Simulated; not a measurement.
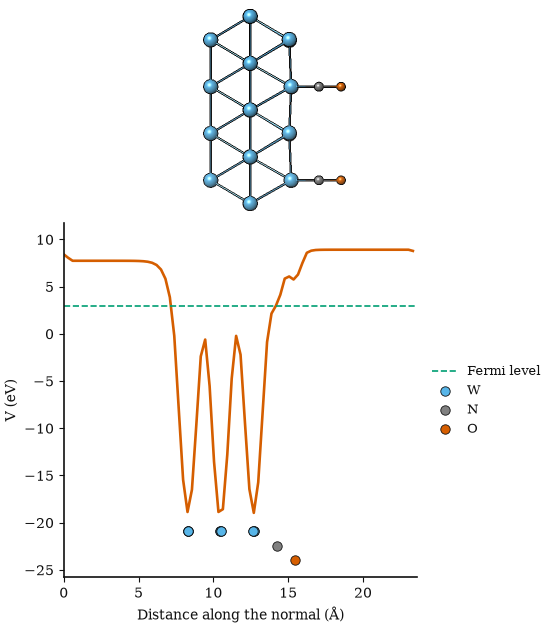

Plane-averaged electrostatic potential energy of an electron across the slab; circles at the bottom mark the heights of the atoms. The structure is drawn too.

This input was run:

```
crystal:
  lattice:
    - [5.4721979736, 0.0, 0.0]
    - [-1.8240659912, 5.1592377269, 0.0]
    - [0.0, 0.0, 23.6280309356]
  atoms:
    - { symbol: W, position: [0.25, 0.25, 0.3385809009] }
    - { symbol: W, position: [0.25, 0.75, 0.3385809009] }
    - { symbol: W, position: [0.75, 0.25, 0.3385809009] }
    - { symbol: W, position: [0.75, 0.75, 0.3385809009] }
    - { symbol: W, position: [0.4959475388, 0.5006422605, 0.4304338418] }
    - { symbol: W, position: [0.5040524612, -0.0006422605, 0.4304338418] }
    - { symbol: W, position: [-0.0013976632, 0.5012846989, 0.4308533202] }
    - { symbol: W, position: [0.0013976632, -0.0012846989, 0.4308533202] }
    - { symbol: W, position: [0.7469546824, 0.7485106296, 0.5263079041] }
    - { symbol: W, position: [0.7486501045, 0.2451811077, 0.5219904781] }
    - { symbol: W, position: [0.2530453176, 0.7514893704, 0.5263079041] }
    - { symbol: W, position: [0.2513498955, 0.2548188923, 0.5219904781] }
    - { symbol: "N", position: [1.0, 0.75, 0.5911736667] }
    - { symbol: O, position: [1.0, 0.75, 0.6427563735] }
basis:
  ecutwfc: 420
kpoints:
  mp_grid: { grid: [4, 4, 1] }
hamiltonian:
  xc: pbe
  dispersion: d3bj
scf:
  occupations: { method: gaussian, width: 0.1 }
output:
  forces: true
  eigenvalues: true
  write_density: true
  volumetric_format: npy
efield:
  axis: 3
  dipole_correction: true
  ramp_width: 0.04
```

Run as:
```bash
dft run input.yaml --threads 4 --pin off --max-ram 10240MiB --backend cpu --events-out ev --progress --plain --runs-dir out
```

**What is the work function?**

The work function is 6.00 eV at the right face and 4.83 eV at the left.

**How thick are slab and vacuum?**

The outermost atoms are 7.2 Å apart, which leaves 16.4 Å of vacuum in a cell 23.6 Å high.

**Do the two faces differ, and what does that say about the slab's dipole?**

The vacuum level is 1.17 eV higher at the right than at the left, so the slab carries a dipole along its normal; the ramp in the vacuum, at or near the edge of the plot, is the dipole correction that keeps each side flat.

The electron count is odd and the run has no spin polarisation, so a magnetic state may lie lower. Spin-orbit coupling is left out, which matters for W.

Run time: the PBE+D3(BJ) single point behind this (14 atoms in its input) took 25 s on 4 threads of Intel Xeon at 2.7 GHz, with a peak memory of 1.7 GiB. The host was shared, and the program was a development build.
